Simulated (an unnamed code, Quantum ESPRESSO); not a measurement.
## Au (Gold): heat capacity C_V against temperature, fitted and tested on a withheld row

The database entry behind the starting cell differs from later determinations by our own check (0.1 to 0.3 % short, probably kX units), so it need not match the best structure at ambient conditions.

System: Au (Gold), 1 Au in the cell, space group Fm-3m. Cell as run: a = 2.937, b = 2.937, c = 2.937 Å, angles 60.0, 60.0, 60.0°, 1 atoms.

Method: DFT PBE, scalar-relativistic, plane waves, PseudoDojo norm-conserving pseudopotentials (Quantum ESPRESSO 7.5). Settings shared by all rows: cutoff 76 Ry, 16×16×16 k-mesh, Marzari-Vanderbilt occupations, smearing width 0.02 Ry, 4×4×4 q-mesh, acoustic sum rule “crystal”, DOS mesh 19×19×19. λ is 0.20 by Gaussian broadening on the dense mesh and 0.20 by the unnamed code's sums without a broadening; neither is converged in the meshes. These are harmonic frequencies at zero temperature: anharmonic shifts and linewidths and thermal expansion are left out. Spin-orbit coupling is left out, which can matter for the heavy elements here.

Harmonic thermodynamic functions per atom, summed over the density of states scaled to three modes an atom; melting is ignored.

Computed values, one withheld:

```
temperature (K)  heat capacity C_V (J/mol-atom/K)
              0                              0.00
             50                             16.30
            100                             22.12
            200                                 ?
            300                             24.60
            400                             24.75
            500                             24.82
            600                             24.86
            700                             24.88
            800                             24.89
            900                             24.90
           1000                             24.91
```

Q: What heat capacity C_V should the row at temperature = 200 K hold? Fit a suitable law to the other rows.

**Law.** At high temperature the harmonic heat capacity approaches 3R as C_V = 3R (1 − Θ²/20T² + b/T⁴), a parabola in 1/T², with Θ the second-moment Debye temperature. Only rows above 0.85 × 3R are used. In symbols, C_V = c0 + c1 w + c2 w², w = 10⁴/T², with heat capacity C_V in J/mol-atom/K.

**Fit.** Least squares on 9 rows gives c0 = 24.9412, c1 = -3.0858 and c2 = 0.26457.

```
temperature (K)         w  computed     fit  computed − fit
            100         1     22.12  22.120           0.000
            300   0.11111     24.60  24.602          -0.002
            400    0.0625     24.75  24.749           0.001
            500      0.04     24.82  24.818           0.002
            600  0.027778     24.86  24.856           0.004
            700  0.020408     24.88  24.878           0.002
            800  0.015625     24.89  24.893          -0.003
            900  0.012346     24.90  24.903          -0.003
           1000      0.01     24.91  24.910           0.000
```

The intercept, 24.94, stands against 3R = 24.94 J/(mol K). From the linear term, Θ = √(−20 × 10⁴ c1 / c0) = 157 K.

**Prediction.** At temperature = 200 K, w = 0.25, so the law predicts 24.186 J/mol-atom/K. The computed value is 24.18 J/mol-atom/K, within one unit of its last digit of the prediction. The row lies between fitted rows, so this is an interpolation. The miss is of the size of the rounding of the printed values.

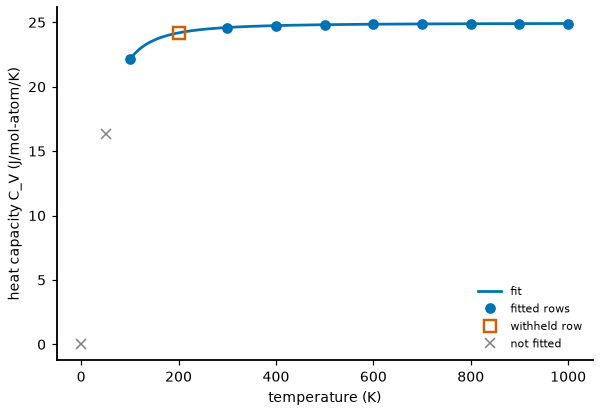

The rows, the fitted law and the withheld row.

Measured cost of this study's runs, whether or not they are used above (PBE, Au, 1 atom, k-mesh 16×16×16, cutoff 76 Ry, q-mesh 4×4×4), on shared hosts:

| program | run | hardware | wall time |
| --- | --- | --- | --- |
| Quantum ESPRESSO's ph.x | phonons by linear response | 4 MPI ranks of Arm Neoverse V2 | 44 min |
| Quantum ESPRESSO's matdyn.x | phonon density of states, Eliashberg function | 1 thread of Arm Neoverse V2 | 15 s |

Each time is that of one step. Some steps read the files of earlier runs, which need not all be listed here.

[Host names and launcher messages were left out of these logs when they were recorded.]

[Logs are printed without paths, hosts, clocks, repeated set-up lines and the standing remarks that a program may print on its own settings, such as how far it seeks lower states.]

[Hosts, paths, dates, database ids (printed as entryN), source tags and the programs' standing remarks are cut or masked in the printed files.]
